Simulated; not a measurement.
# C₂H (doublet): wave-function methods side by side at distance C1–C2 = 0.974 Å, 6-31G, part 2 of 2

Gaussian basis; 6-31G, core rule «outside noble gas», up to 2 orbitals frozen. The steps go on from the part before.

### 13 CASSCF and MRCISD+Q, 9 electrons in 9 orbitals

Contents of in.yaml:

```yaml
crystal:
  periodic: [false, false, false]
  atoms:
    - {symbol: C, position_ang: [0.000000, 0.000000, -0.030672]}
    - {symbol: C, position_ang: [0.000000, 0.000000, -1.004672]}
    - {symbol: H, position_ang: [0.000000, 0.000000, 1.035345]}
basis:
  gaussian: {orbitals: 6-31G}
magnetization: {spin_polarized: false, initial_magnetization: 1}
correlation: {method: fic_mrcisd_q, electrons: outside_noble_gas, active_space: {window: {electrons: 9, orbitals: 9}, shells: [{species: C, l: s, shell: 2}, {species: C, l: p, shell: 2}, {species: H, l: s, shell: 1}]}}
```

The run is started by

```bash
$ dft run in.yaml --threads 1 --pin off --events-out ev --progress --plain --max-ram 2393MiB
```

Log (excerpt; [...] marks lines left out):

```text
Functional definition: HF
  name "HF"
  cite "Fock, Z. Phys. 61, 126 (1930) doi:10.1007/BF01340294"
  parent pbe
[...]
441 factors; integrals over basis functions are off by at most 3.7e-8 eV
[...]
mean field -2066.41998447 eV, -75.9395337593 hartree, gradient 2.6e-6 eV, S^2 0.750000; 0 other end points of the search recorded, 0 dependent functions left out
reference -2066.41998447 eV, -75.9395337593 hartree; 7, 6 occupied and 13, 14 virtual orbitals, 441 factors
state -2069.44499702 eV, -76.0507009202 hartree
contracted CI cycle   1: correlation 0.00000000 eV, 0.0000000000 hartree, residual 8.75e0 eV
contracted CI cycle   2: correlation -1.16351639 eV, -0.0427584388 hartree, residual 1.84e0 eV
contracted CI cycle   3: correlation -1.21130010 eV, -0.0445144575 hartree, residual 3.82e-1 eV
contracted CI cycle   4: correlation -1.21348752 eV, -0.0445948437 hartree, residual 8.51e-2 eV
contracted CI cycle   5: correlation -1.21358394 eV, -0.0445983874 hartree, residual 1.91e-2 eV
contracted CI cycle   6: correlation -1.21358864 eV, -0.0445985601 hartree, residual 4.02e-3 eV
contracted CI cycle   7: correlation -1.21358885 eV, -0.0445985677 hartree, residual 8.63e-4 eV
state -2069.44499702 eV, -76.0507009202 hartree; corrected -2070.68435722 eV, -76.0962465674 hartree
Total energy: -2070.68435722 eV, -76.0962465674 hartree
Checks for a lower state left out: starts, orbital_swaps
```

Run time: 4 s. Hardware: 1 thread of Arm Neoverse V1, shared host; peak memory 0.32 GiB.

From the report: 4,076 determinants; active occupations 1.99, 1.98, 1.95, 1.95, 1.00, 0.05, 0.05, 0.02, 0.01.

### 14 CASSCF and NEVPT4(SD), 9 electrons in 9 orbitals

Contents of in.yaml:

```yaml
crystal:
  periodic: [false, false, false]
  atoms:
    - {symbol: C, position_ang: [0.000000, 0.000000, -0.030672]}
    - {symbol: C, position_ang: [0.000000, 0.000000, -1.004672]}
    - {symbol: H, position_ang: [0.000000, 0.000000, 1.035345]}
basis:
  gaussian: {orbitals: 6-31G}
magnetization: {spin_polarized: false, initial_magnetization: 1}
correlation: {method: fic_nevpt4_sd, electrons: outside_noble_gas, active_space: {window: {electrons: 9, orbitals: 9}, shells: [{species: C, l: s, shell: 2}, {species: C, l: p, shell: 2}, {species: H, l: s, shell: 1}]}}
```

Launched as before.

Log:

```text
Functional definition: HF
  name "HF"
  cite "Fock, Z. Phys. 61, 126 (1930) doi:10.1007/BF01340294"
  parent pbe
  exchange = exact_x
  correlation = 0
441 factors; integrals over basis functions are off by at most 3.7e-8 eV
mean field evaluation 1: about -2064.9461 eV, gradient 1.7e1 eV
mean field evaluation 2: about -2064.9679 eV, gradient 1.7e1 eV
mean field evaluation 4: about -2066.4076 eV, gradient 1.7e0 eV
mean field evaluation 8: about -2066.4200 eV, gradient 5.6e-3 eV
mean field -2066.41998447 eV, -75.9395337593 hartree, gradient 2.6e-6 eV, S^2 0.750000; 0 other end points of the search recorded, 0 dependent functions left out
reference -2066.41998447 eV, -75.9395337593 hartree; 7, 6 occupied and 13, 14 virtual orbitals, 441 factors
state -2069.44499702 eV, -76.0507009202 hartree
state -2069.44499702 eV, -76.0507009202 hartree; corrected -2070.65089512 eV, -76.0950168579 hartree
Total energy: -2070.65089512 eV, -76.0950168579 hartree
Checks for a lower state left out: starts, orbital_swaps
```

It took 3.9 s on 1 thread of Arm Neoverse V1, shared host; peak memory 0.32 GiB.

From the report: 4,076 determinants; active occupations 1.99, 1.98, 1.95, 1.95, 1.00, 0.05, 0.05, 0.02, 0.01.

### 15 CASSCF and NEVPT2, 9 electrons in 9 orbitals

Contents of in.yaml:

```yaml
crystal:
  periodic: [false, false, false]
  atoms:
    - {symbol: C, position_ang: [0.000000, 0.000000, -0.030672]}
    - {symbol: C, position_ang: [0.000000, 0.000000, -1.004672]}
    - {symbol: H, position_ang: [0.000000, 0.000000, 1.035345]}
basis:
  gaussian: {orbitals: 6-31G}
magnetization: {spin_polarized: false, initial_magnetization: 1}
correlation: {method: sc_nevpt2, electrons: outside_noble_gas, active_space: {window: {electrons: 9, orbitals: 9}, shells: [{species: C, l: s, shell: 2}, {species: C, l: p, shell: 2}, {species: H, l: s, shell: 1}]}}
```

Launched as before.

Log:

```text
Functional definition: HF
  name "HF"
  cite "Fock, Z. Phys. 61, 126 (1930) doi:10.1007/BF01340294"
  parent pbe
  exchange = exact_x
  correlation = 0
441 factors; integrals over basis functions are off by at most 3.7e-8 eV
mean field evaluation 1: about -2064.9461 eV, gradient 1.7e1 eV
mean field evaluation 2: about -2064.9679 eV, gradient 1.7e1 eV
mean field evaluation 4: about -2066.4076 eV, gradient 1.7e0 eV
mean field evaluation 8: about -2066.4200 eV, gradient 5.6e-3 eV
mean field -2066.41998447 eV, -75.9395337593 hartree, gradient 2.6e-6 eV, S^2 0.750000; 0 other end points of the search recorded, 0 dependent functions left out
reference -2066.41998447 eV, -75.9395337593 hartree; 7, 6 occupied and 13, 14 virtual orbitals, 441 factors
state -2069.44499702 eV, -76.0507009202 hartree
state -2069.44499702 eV, -76.0507009202 hartree; corrected -2070.36295186 eV, -76.0844351384 hartree
Total energy: -2070.36295186 eV, -76.0844351384 hartree
Checks for a lower state left out: starts, orbital_swaps
```

Run time: 2.7 s. Hardware: 1 thread of Arm Neoverse V1, shared host.

From the report: 4,076 determinants; active occupations 1.99, 1.98, 1.95, 1.95, 1.00, 0.05, 0.05, 0.02, 0.01.

### 16 Full CI

Contents of in.yaml:

```yaml
crystal:
  periodic: [false, false, false]
  atoms:
    - {symbol: C, position_ang: [0.000000, 0.000000, -0.030672]}
    - {symbol: C, position_ang: [0.000000, 0.000000, -1.004672]}
    - {symbol: H, position_ang: [0.000000, 0.000000, 1.035345]}
basis:
  gaussian: {orbitals: 6-31G}
magnetization: {spin_polarized: false, initial_magnetization: 1}
correlation: {method: fci, electrons: outside_noble_gas}
```

Same command.

Log:

```text
Functional definition: HF
  name "HF"
  cite "Fock, Z. Phys. 61, 126 (1930) doi:10.1007/BF01340294"
  parent pbe
  exchange = exact_x
  correlation = 0
441 factors; integrals over basis functions are off by at most 3.7e-8 eV
mean field evaluation 1: about -2064.9461 eV, gradient 1.7e1 eV
mean field evaluation 2: about -2064.9679 eV, gradient 1.7e1 eV
mean field evaluation 4: about -2066.4076 eV, gradient 1.7e0 eV
mean field evaluation 8: about -2066.4200 eV, gradient 5.6e-3 eV
mean field -2066.41998447 eV, -75.9395337593 hartree, gradient 2.6e-6 eV, S^2 0.750000; 0 other end points of the search recorded, 0 dependent functions left out
mean field evaluation 16: about -2066.5195 eV, gradient 1.2e0 eV
2 core orbitals not correlated: weight in the atoms' cores, before any rotation towards them, 1.000 or more for the frozen orbitals, at most 0.000 for the correlated occupied ones
reference -2066.41998447 eV, -75.9395337593 hartree; 5, 4 occupied and 13, 14 virtual orbitals, 441 factors
state -2070.70170829 eV, -76.0968842074 hartree
Total energy: -2070.70170829 eV, -76.0968842074 hartree
```

Wall time 50 s (1 thread of Arm Neoverse V1, shared host); peak memory 0.75 GiB.

From the report: 6,551,776 determinants, symmetry A1.

### 17 Natural occupations

Natural occupations of the FCI state about the gap (report; correlated orbitals 1 to 10): 1.984, 1.972, 1.943, 1.943, 0.998, 0.048, 0.048, 0.023, 0.008, 0.008. The count of effectively unpaired electrons, Σ n²(2 − n)², is 1.05; a single determinant of this spin has 1.

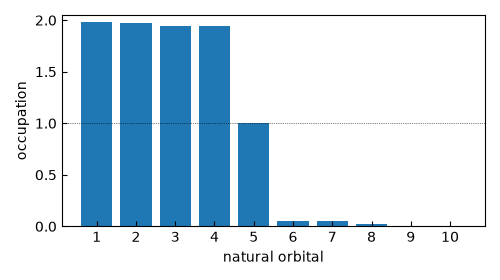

Natural occupations of the FCI state.

### 18 The ladder

The yardstick is full CI for this spin, exact in this basis with these frozen cores. Rows without a time are mean-field rows or come out of runs for another level: lower rungs of the coupled-cluster runs, CASSCF and MRCISD of the multireference runs, or the Hartree-Fock search. The times of RCCSD(T), UCCSD(T) include forces.

Differences are taken before rounding.

```
            method  energy from the lowest ROHF (kcal/mol)  from FCI (kcal/mol)    time
               ROHF                                   0.00               +98.74        
               UHF                                  -3.40               +95.34        
              RMP2                                 -84.63               +14.11        
              UMP2                                 -84.43               +14.32        
              CISD                                 -91.19                +7.55  0.54 s
             RCCSD                                 -96.26                +2.48        
             UCCSD                                 -96.26                +2.48        
          RCCSD(T)                                 -98.27                +0.47  0.57 s
          UCCSD(T)                                 -98.25                +0.49  0.57 s
           BCCD(T)                                 -98.25                +0.49  0.54 s
            RCCSDT                                 -98.46                +0.28        
            UCCSDT                                 -98.47                +0.27        
            CISDTQ                                 -98.48                +0.26   4.3 s
         RCCSDT(Q)                                 -98.72                +0.02   3.3 s
         UCCSDT(Q)                                 -98.72                +0.02   2.9 s
           RCCSDTQ                                 -98.72                +0.02    28 s
       CASSCF pair                                 -13.14               +85.60        
       NEVPT2 pair                                 -87.90               +10.84  0.21 s
       MRCISD pair                                 -92.89                +5.85        
     MRCISD+Q pair                                 -97.92                +0.82  0.48 s
    CASSCF valence                                 -69.76               +28.98        
    NEVPT2 valence                                 -90.93                +7.81   2.7 s
NEVPT4(SD) valence                                 -97.57                +1.17   3.9 s
    MRCISD valence                                 -97.75                +0.99        
  MRCISD+Q valence                                 -98.34                +0.40     4 s
               FCI                                 -98.74                    0    50 s
```

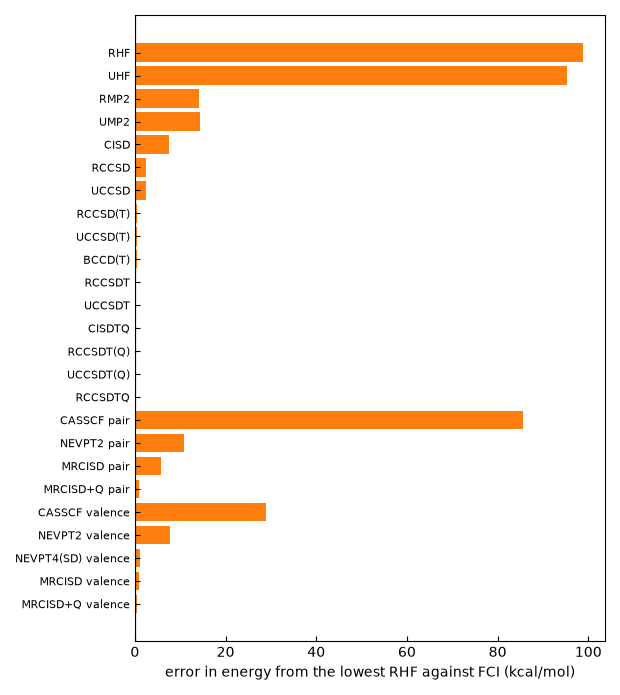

Deviations from FCI, method by method.

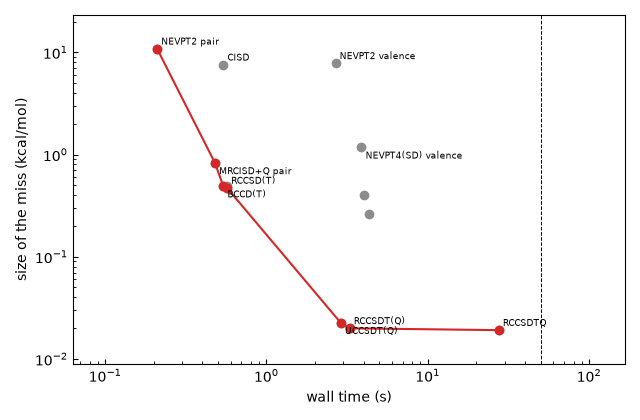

Accuracy for the time spent; red marks the levels that beat every quicker one drawn (of those quicker than the yardstick), and the dashed line is the time of FCI. Only those levels and the largest misses are named. Times are from a shared host.

### 19 What came out

The summary covers parts 1 to 2.

| quantity | value |
| --- | --- |
| FCI from the ROHF energy | -4.2818 eV |
| RMP2 from FCI | +14.11 kcal/mol |
| UMP2 from FCI | +14.32 kcal/mol |
| RCCSD from FCI | +2.48 kcal/mol |
| RCCSD(T) from FCI | +0.47 kcal/mol |
| UCCSD(T) from FCI | +0.49 kcal/mol |
| RCCSDT(Q) from FCI | +0.02 kcal/mol |
| UCCSDT(Q) from FCI | +0.02 kcal/mol |
| NEVPT2 pair from FCI | +10.84 kcal/mol |
| MRCISD+Q pair from FCI | +0.82 kcal/mol |
| NEVPT2 valence from FCI | +7.81 kcal/mol |
| levels within 1 kcal/mol (43 meV) | RCCSD(T), UCCSD(T), BCCD(T), RCCSDT, UCCSDT, CISDTQ, RCCSDT(Q), UCCSDT(Q), RCCSDTQ, MRCISD+Q pair, MRCISD valence, MRCISD+Q valence |
| T1 diagnostic | 0.020 |
| effectively unpaired electrons | 1.05 |

In words: RCCSD(T) lands +0.47 kcal/mol from the yardstick (0.5 % of the correlation energy). One determinant dominates. Of the multireference levels listed MRCISD+Q valence comes nearest in total energy (+0.40 kcal/mol), which doesn't show that its space is the better one. These misses are within one basis, not against nature; the frozen cores of restricted and unrestricted runs differ, which can shift their rows.

Levels on UHF freeze UHF's core orbitals, full CI those of ROHF, so the U rows can settle a little off it for that reason alone.

With open shells the CI space here admits some higher excitations, so it is larger than plain CISD.

RCCSDTQ reaches 0.02 kcal/mol from the reference in 28 s, where FCI took 50 s; the quickest level in the cost chart, NEVPT2 pair, takes 0.21 s and misses by 10.84 kcal/mol.
